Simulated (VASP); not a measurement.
# Driving VASP from ASE on CoPtO2, part 2 of 5

Do ASE scripts that read CoPtO2 from different structure formats give one answer, and do several routes find one equilibrium volume? All runs use PBE. Left out of this account: 1 further run (fields: a reference on another mesh). The start is a computed cell from the Materials Project.

VASP 6.6.1, plane waves and PAW; the level of theory is named at each step.

Still holding for the runs below: Oxides and halides of Co are often magnetic insulators, and a metal at this level, without U or exact exchange, may be an artefact.

So far. Step 2 (Total energy, forces and stress (PBE, through ASE)): The pressure is 6.36 GPa and the largest force 0.051 eV/Å, so the cell is not at a minimum at these settings.

## Step 3: A single point (PBE, through ASE)

This step: PBE, spin-polarised from a ferromagnetic start; plane waves and PAW (Co, Pt, O) (VASP 6.6.1).

System of this step: CoPtO2. Symmetry: R-3m, No. 166, trigonal system. Conventional cell: a = 2.825 Å, b = 2.825 Å, c = 17.818 Å, α = 90.00°, β = 90.00°, γ = 120.00°. Nearest to Co lie 6 O at 1.90 Å. Pt has 2 O at 2.00 Å nearest. Nearest to O lie 3 Co at 1.90 Å and 1 Pt at 2.00 Å. Farther neighbours and most contacts between anions are not listed.

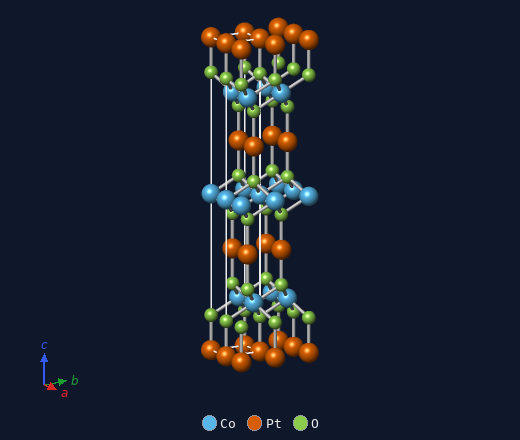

The cell of this step (cobalt blue, platinum orange, oxygen green). 2×2×1 cells are drawn. Some periodic images of atoms are drawn too.

The single point through ASE, with the structure read from a CIF with its space group. The file expands to the conventional cell of 12 atoms, on a 9×9×2 mesh.

File run.py:

```python
import numpy as np
from ase.calculators.vasp import Vasp
from ase.io import read
from ase.dft.bandgap import bandgap

atoms = read('CoPtO2.cif')

calc = Vasp(
    xc='pbe',
    pp='PBE',
    prec='Accurate',
    encut=520,
    ediff=1e-06,
    nelm=100,
    ismear=-1,
    sigma=0.05,
    lreal=False,
    algo='Normal',
    nbands=68,
    ispin=2,
    lasph=True,
    lmaxmix=4,
    lorbit=11,
    lwave=False,
    lcharg=False,
    kpar=4,
    isif=2,
    pp_version='64',
    setups={'Co': '', 'Pt': '', 'O': ''},
    kpts=(9, 9, 2),
    gamma=True,
    txt='vasp.out',
    magmom=[2.0, 2.0, 2.0, 0.0, 0.0, 0.0, 0.0, 0.0, 0.0, 0.0, 0.0, 0.0],
)
atoms.calc = calc

print("energy (eV):", round(atoms.get_potential_energy(), 6))
print("Fermi level (eV):", round(calc.get_fermi_level(), 4))
print("forces (eV/A):")
print(np.round(atoms.get_forces(), 4))
print("stress (GPa, Voigt, tension positive):", np.round(atoms.get_stress() * 160.21766, 3))
print("magnetic moment (muB):", round(atoms.get_magnetic_moment(), 3))
gap, p1, p2 = bandgap(calc, direct=False)
print("gap on the mesh (eV):", round(gap, 4))
```

File CoPtO2.cif:

```cif
data_CoPtO2
_cell_length_a 2.82453983
_cell_length_b 2.82453983
_cell_length_c 17.81816733
_cell_angle_alpha 90.00000000
_cell_angle_beta 90.00000000
_cell_angle_gamma 120.00000000
_space_group_name_H-M_alt 'R-3m'
_space_group_name_Hall '-R 3 2"'
_space_group_IT_number 166
loop_
_space_group_symop_operation_xyz
'x,y,z'
'-x,-y,-z'
'-y,x-y,z'
'y,-x+y,-z'
'-x+y,-x,z'
'x-y,x,-z'
'y,x,-z'
'-y,-x,z'
'x-y,-y,-z'
'-x+y,y,z'
'-x,-x+y,-z'
'x,x-y,z'
'x+2/3,y+1/3,z+1/3'
'-x+2/3,-y+1/3,-z+1/3'
'-y+2/3,x-y+1/3,z+1/3'
'y+2/3,-x+y+1/3,-z+1/3'
'-x+y+2/3,-x+1/3,z+1/3'
'x-y+2/3,x+1/3,-z+1/3'
'y+2/3,x+1/3,-z+1/3'
'-y+2/3,-x+1/3,z+1/3'
'x-y+2/3,-y+1/3,-z+1/3'
'-x+y+2/3,y+1/3,z+1/3'
'-x+2/3,-x+y+1/3,-z+1/3'
'x+2/3,x-y+1/3,z+1/3'
'x+1/3,y+2/3,z+2/3'
'-x+1/3,-y+2/3,-z+2/3'
'-y+1/3,x-y+2/3,z+2/3'
'y+1/3,-x+y+2/3,-z+2/3'
'-x+y+1/3,-x+2/3,z+2/3'
'x-y+1/3,x+2/3,-z+2/3'
'y+1/3,x+2/3,-z+2/3'
'-y+1/3,-x+2/3,z+2/3'
'x-y+1/3,-y+2/3,-z+2/3'
'-x+y+1/3,y+2/3,z+2/3'
'-x+1/3,-x+y+2/3,-z+2/3'
'x+1/3,x-y+2/3,z+2/3'
loop_
_atom_site_label
_atom_site_type_symbol
_atom_site_symmetry_multiplicity
_atom_site_Wyckoff_symbol
_atom_site_fract_x
_atom_site_fract_y
_atom_site_fract_z
_atom_site_occupancy
Co1 Co 3 b 0.3333333333 0.6666666667 0.1666666667 1
Pt1 Pt 3 a 0.0000000000 0.0000000000 0.0000000000 1
O1 O 6 c 0.6666666667 0.3333333333 0.2210893033 1
```

The projector-augmented-wave data sets are Co, Pt and O (PBE family, release 64).

Run with:

```console
> export ASE_VASP_COMMAND="mpirun -np 4 vasp_std"
> python run.py
```

The program printed:

```text
energy (eV): -79.321168
Fermi level (eV): 8.951
forces (eV/A):
[[-0.      0.     -0.    ]
 [-0.      0.     -0.    ]
 [-0.      0.     -0.    ]
 [-0.      0.     -0.    ]
 [-0.      0.     -0.    ]
 [-0.      0.     -0.    ]
 [ 0.     -0.      0.0749]
 [ 0.     -0.     -0.0749]
 [-0.     -0.      0.0749]
 [-0.      0.     -0.0749]
 [ 0.     -0.      0.0749]
 [-0.      0.     -0.0749]]
stress (GPa, Voigt, tension positive): [-6.363 -6.363 -7.295 -0.    -0.     0.   ]
magnetic moment (muB): -0.0
gap on the mesh (eV): 0.0
```

It took 2.9 min on 4 MPI ranks of Intel Xeon Platinum 8259CL at 2.50GHz (Skylake/Cascade Lake), shared host; peak memory 2 GiB; 11 min of CPU time.

The INCAR that ASE wrote:

```
ENCUT = 520.000000
SIGMA = 0.050000
EDIFF = 1.00e-06
ALGO = Normal
GGA = PE
PREC = Accurate
ISIF = 2
ISMEAR = -1
ISPIN = 2
KPAR = 4
LMAXMIX = 4
LORBIT = 11
NBANDS = 68
NELM = 100
MAGMOM = 3*2.0000 9*0.0000
LASPH = .TRUE.
LCHARG = .FALSE.
LWAVE = .FALSE.
LREAL = .FALSE.
```

ASE turned this into the KPOINTS:

```
KPOINTS created by Atomic Simulation Environment
0
Gamma
9 9 2
0 0 0
```

VASP's own log, vasp.out:

```text
[banner, memory and clock lines left out]
running    4 mpi-ranks, on    1 nodes
 distrk:  each k-point on    1 cores,    4 groups
 distr:  one band on    1 cores,    1 groups

 POSCAR found type information on POSCAR CoPtO
 POSCAR found :  3 types and      12 ions
 LDA part: xc-table for (Slater+PW92), standard interpolation
 POSCAR, INCAR and KPOINTS ok, starting setup
 FFT: planning ... GRIDC
 FFT: planning ... GRID_SOFT
 FFT: planning ... GRID
 WAVECAR not read
 entering main loop
       N       E                     dE             d eps       ncg     rms          rms(c)
DAV:   1     0.103858273021E+04    0.10386E+04   -0.41982E+04  6536   0.155E+03
DAV:   2     0.499292534288E+02   -0.98865E+03   -0.89059E+03  6868   0.424E+02
DAV:   3    -0.865658198316E+02   -0.13650E+03   -0.12594E+03  6948   0.167E+02
DAV:   4    -0.927685434029E+02   -0.62027E+01   -0.60804E+01  7544   0.377E+01
DAV:   5    -0.929073012631E+02   -0.13876E+00   -0.13845E+00  7592   0.571E+00    0.516E+01
DAV:   6    -0.107783212267E+03   -0.14876E+02   -0.11083E+02  8876   0.112E+02    0.780E+01
DAV:   7    -0.801152229509E+02    0.27668E+02   -0.50037E+01  8728   0.111E+02    0.253E+01
DAV:   8    -0.788167049127E+02    0.12985E+01   -0.14942E+01  9180   0.301E+01    0.142E+01
DAV:   9    -0.787877280211E+02    0.28977E-01   -0.25249E+00  8140   0.105E+01    0.579E+00
DAV:  10    -0.789823130028E+02   -0.19458E+00   -0.43593E-01  9692   0.535E+00    0.310E+00
DAV:  11    -0.792072277852E+02   -0.22491E+00   -0.20435E-01  8704   0.312E+00    0.212E+00
DAV:  12    -0.792472063002E+02   -0.39979E-01   -0.17277E-02  8084   0.105E+00    0.146E+00
DAV:  13    -0.793149591261E+02   -0.67753E-01   -0.23480E-02  7772   0.845E-01    0.863E-01
DAV:  14    -0.793320758436E+02   -0.17117E-01   -0.12353E-02  9112   0.789E-01    0.398E-01
DAV:  15    -0.793340277705E+02   -0.19519E-02   -0.20165E-03  9188   0.293E-01    0.269E-01
DAV:  16    -0.793341019087E+02   -0.74138E-04   -0.41630E-04  9748   0.182E-01    0.163E-01
DAV:  17    -0.793341079500E+02   -0.60413E-05   -0.14994E-04  7920   0.692E-02    0.108E-01
DAV:  18    -0.793340939398E+02    0.14010E-04   -0.24791E-05  8816   0.339E-02    0.679E-02
DAV:  19    -0.793340834644E+02    0.10475E-04   -0.10330E-05  9396   0.284E-02    0.332E-02
DAV:  20    -0.793340817571E+02    0.17073E-05   -0.20583E-06  5872   0.103E-02    0.206E-02
DAV:  21    -0.793340805759E+02    0.11812E-05   -0.74734E-07  4832   0.904E-03    0.774E-03
DAV:  22    -0.793340802899E+02    0.28600E-06   -0.72980E-07  4456   0.517E-03
   1 F= -.79334080E+02 E0= -.79321168E+02  d E =-.258249E-01  mag=    -0.0000
```

Parts of OUTCAR (step 3):

```text
  LATTYP: Found a hexagonal cell.
 ALAT       =     2.8245398300
 C/A-ratio  =     6.3083434479

The static configuration has the point symmetry D_3d.

 Found     24 irreducible k-points:

   k-points           NKPTS =     24   k-points in BZ     NKDIM =     24   number of bands    NBANDS=     68

   dimension x,y,z NGX =    24 NGY =   24 NGZ =  140
   dimension x,y,z NGXF=    48 NGYF=   48 NGZF=  280

   ENCUT  =  520.0 eV  38.22 Ry    6.18 a.u.   5.25  5.25 33.13*2*pi/ulx,y,z

   NELECT =      93.0000    total number of electrons

 E-fermi :   8.9510

 spin component 1
 k-point     1 :       0.0000    0.0000    0.0000
  band No.  band energies     occupation
    ...
     44       7.7552      1.00000
     45       7.7552      1.00000
     46       7.7552      1.00000
     47       7.8156      1.00000
     48       7.8157      1.00000
     49      10.3631      0.00000
     50      10.3631      0.00000
     51      10.3631      0.00000
     52      10.3631      0.00000
     53      10.6600      0.00000
    ...

 k-point     2 :       0.1111    0.0000    0.0000
  band No.  band energies     occupation
    ...
     44       7.5973      1.00000
     45       7.6417      1.00000
     46       7.8736      1.00000
     47       7.9677      1.00000
     48       8.0009      1.00000
     49       9.9575      0.00000
     50      10.1587      0.00000
     51      10.2156      0.00000
     52      10.3735      0.00000
     53      10.3776      0.00000
    ...

 k-point     3 :       0.2222    0.0000    0.0000
  band No.  band energies     occupation
    ...
     44       7.6870      1.00000
     45       7.7233      1.00000
     46       7.8494      1.00000
     47       8.1068      1.00000
     48       8.1238      1.00000
     49       9.2771      0.00147
     50       9.7898      0.00000
     51       9.8426      0.00000
     52      10.0547      0.00000
     53      10.3641      0.00000
    ...

 k-point     4 :       0.3333    0.0000    0.0000
  band No.  band energies     occupation
    ...
     44       7.7657      1.00000
     45       7.8110      1.00000
     46       7.8473      1.00000
     47       7.9684      1.00000
     48       8.0013      1.00000
     49       8.9781      0.36770
     50       9.5250      0.00001
     51       9.6627      0.00000
     52      10.0820      0.00000
     53      10.2891      0.00000
    ...

  Total        4.8894506      4.8894506      5.6050079      0.0000000      0.0000000      0.0000000
  in kB       63.6328795     63.6328795     72.9453709      0.0000000      0.0000000      0.0000000
  external PRESSURE =      66.7370433 kB  Pullay stress =       0.0000000 kB

  energy-cutoff  :      520.00
  volume of cell :      123.11
      direct lattice vectors                 reciprocal lattice vectors
     2.824539830  0.000000000  0.000000000     0.354039971  0.204405073  0.000000000
    -1.412269915  2.446123247  0.000000000     0.000000000  0.408810145  0.000000000
     0.000000000  0.000000000 17.818167330     0.000000000  0.000000000  0.056122495

 POSITION                                       TOTAL-FORCE (eV/Angst)
 -----------------------------------------------------------------------------------
     -0.00000      1.63075      2.96969        -0.000000      0.000000     -0.000000
      1.41227      0.81537     14.84847        -0.000000      0.000000     -0.000000
      2.82454      0.00000      8.90908        -0.000000      0.000000     -0.000000
      0.00000      0.00000      0.00000        -0.000000      0.000000     -0.000000
      1.41227      0.81537      5.93939        -0.000000      0.000000     -0.000000
      0.00000      1.63075     11.87878        -0.000000      0.000000     -0.000000
      1.41227      0.81537      3.93941         0.000000     -0.000000      0.074867
     -0.00000      1.63075     13.87876         0.000000     -0.000000     -0.074867
      0.00000      1.63075      9.87880        -0.000000     -0.000000      0.074867
      2.82454      0.00000      1.99998        -0.000000      0.000000     -0.074867
     -1.41227      2.44612     15.81818         0.000000     -0.000000      0.074867
      1.41227      0.81537      7.93937        -0.000000      0.000000     -0.074867
 -----------------------------------------------------------------------------------
    total drift:                               -0.000000      0.000000     -0.000000

  FREE ENERGIE OF THE ION-ELECTRON SYSTEM (eV)
  ---------------------------------------------------
  free  energy   TOTEN  =       -79.3340802899 eV

  energy  without entropy=      -79.3082554288  energy(sigma->0) =      -79.32116786

 total charge
# of ion       s       p       d       tot
------------------------------------------
    1        0.431   0.668   7.368   8.467
    2        0.431   0.668   7.368   8.467
    3        0.431   0.668   7.368   8.467
    4        0.646   0.565   8.020   9.231
    5        0.646   0.565   8.020   9.231
    6        0.646   0.565   8.020   9.231
    7        1.558   3.458   0.000   5.016
    8        1.558   3.458   0.000   5.016
    9        1.558   3.458   0.000   5.016
   10        1.558   3.458   0.000   5.016
   11        1.558   3.458   0.000   5.016
   12        1.558   3.458   0.000   5.016
--------------------------------------------------
tot         12.584  24.444  46.164  83.192

 magnetization (x)
# of ion       s       p       d       tot
------------------------------------------
    1        0.000   0.000  -0.000   0.000
    2        0.000   0.000  -0.000   0.000
    3        0.000   0.000  -0.000   0.000
    4        0.000  -0.000  -0.000  -0.000
    5        0.000  -0.000  -0.000  -0.000
    6        0.000  -0.000  -0.000  -0.000
    7       -0.000  -0.000   0.000  -0.000
    8       -0.000  -0.000   0.000  -0.000
    9       -0.000  -0.000   0.000  -0.000
   10       -0.000  -0.000   0.000  -0.000
   11       -0.000  -0.000   0.000  -0.000
   12       -0.000  -0.000   0.000  -0.000
--------------------------------------------------
tot          0.000  -0.000  -0.000  -0.000

[... 1 part as in an earlier step ...]

[... 10 further parts left out ...]
```

At this level the cell is under a pressure of 6.7 GPa, so at these settings it is away from equilibrium.

Numbers from this step:

```
electronic steps        : 22
electrons               : 93
bands                   : 68
irreducible k points    : 24
free energy (TOTEN)     : -79.3341 eV
energy at zero smearing : -79.3212 eV
Fermi energy            : 8.951 eV
pressure                : 6.674 GPa
```

The spin moment in the PAW sphere vanishes on all atoms.

Force by atom:

```csv
atom,x (eV/Å),y (eV/Å),z (eV/Å),size
Co1,0.0000,0.0000,0.0000,0.0000
Co2,0.0000,0.0000,0.0000,0.0000
Co3,0.0000,0.0000,0.0000,0.0000
Pt4,0.0000,0.0000,0.0000,0.0000
Pt5,0.0000,0.0000,0.0000,0.0000
Pt6,0.0000,0.0000,0.0000,0.0000
O7,0.0000,0.0000,0.0749,0.0749
O8,0.0000,0.0000,-0.0749,0.0749
O9,0.0000,0.0000,0.0749,0.0749
O10,0.0000,0.0000,-0.0749,0.0749
O11,0.0000,0.0000,0.0749,0.0749
O12,0.0000,0.0000,-0.0749,0.0749
```

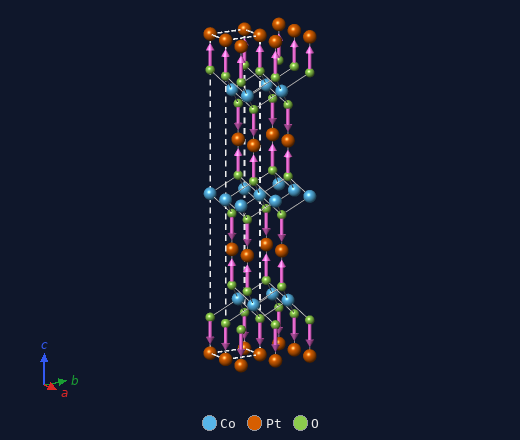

Force as arrows, the longest 0.0749 eV/Å. 2×2×1 cells are drawn. Some periodic images of atoms are drawn too.

The energy lies -7.23 meV an atom from the first script, since this cell and mesh sample the zone at other points.

[end of part 2 of 5]

[Lines on the potential files, build, host, timing and source positions are cut from VASP's logs without a mark.]

[Logs are printed without paths, hosts, clocks, repeated set-up lines and the standing remarks that a program may print on its own settings, such as how far it seeks lower states.]

[Hosts, paths, dates, database ids (printed as entryN), source tags and the programs' standing remarks are cut or masked in the printed files.]

[A measured line is paired with the nearest computed mode of its activity, which favours agreement.]

[In band tables of VASP the shares of atoms and orbitals are scaled to a sum of 1 inside the atoms' spheres.]
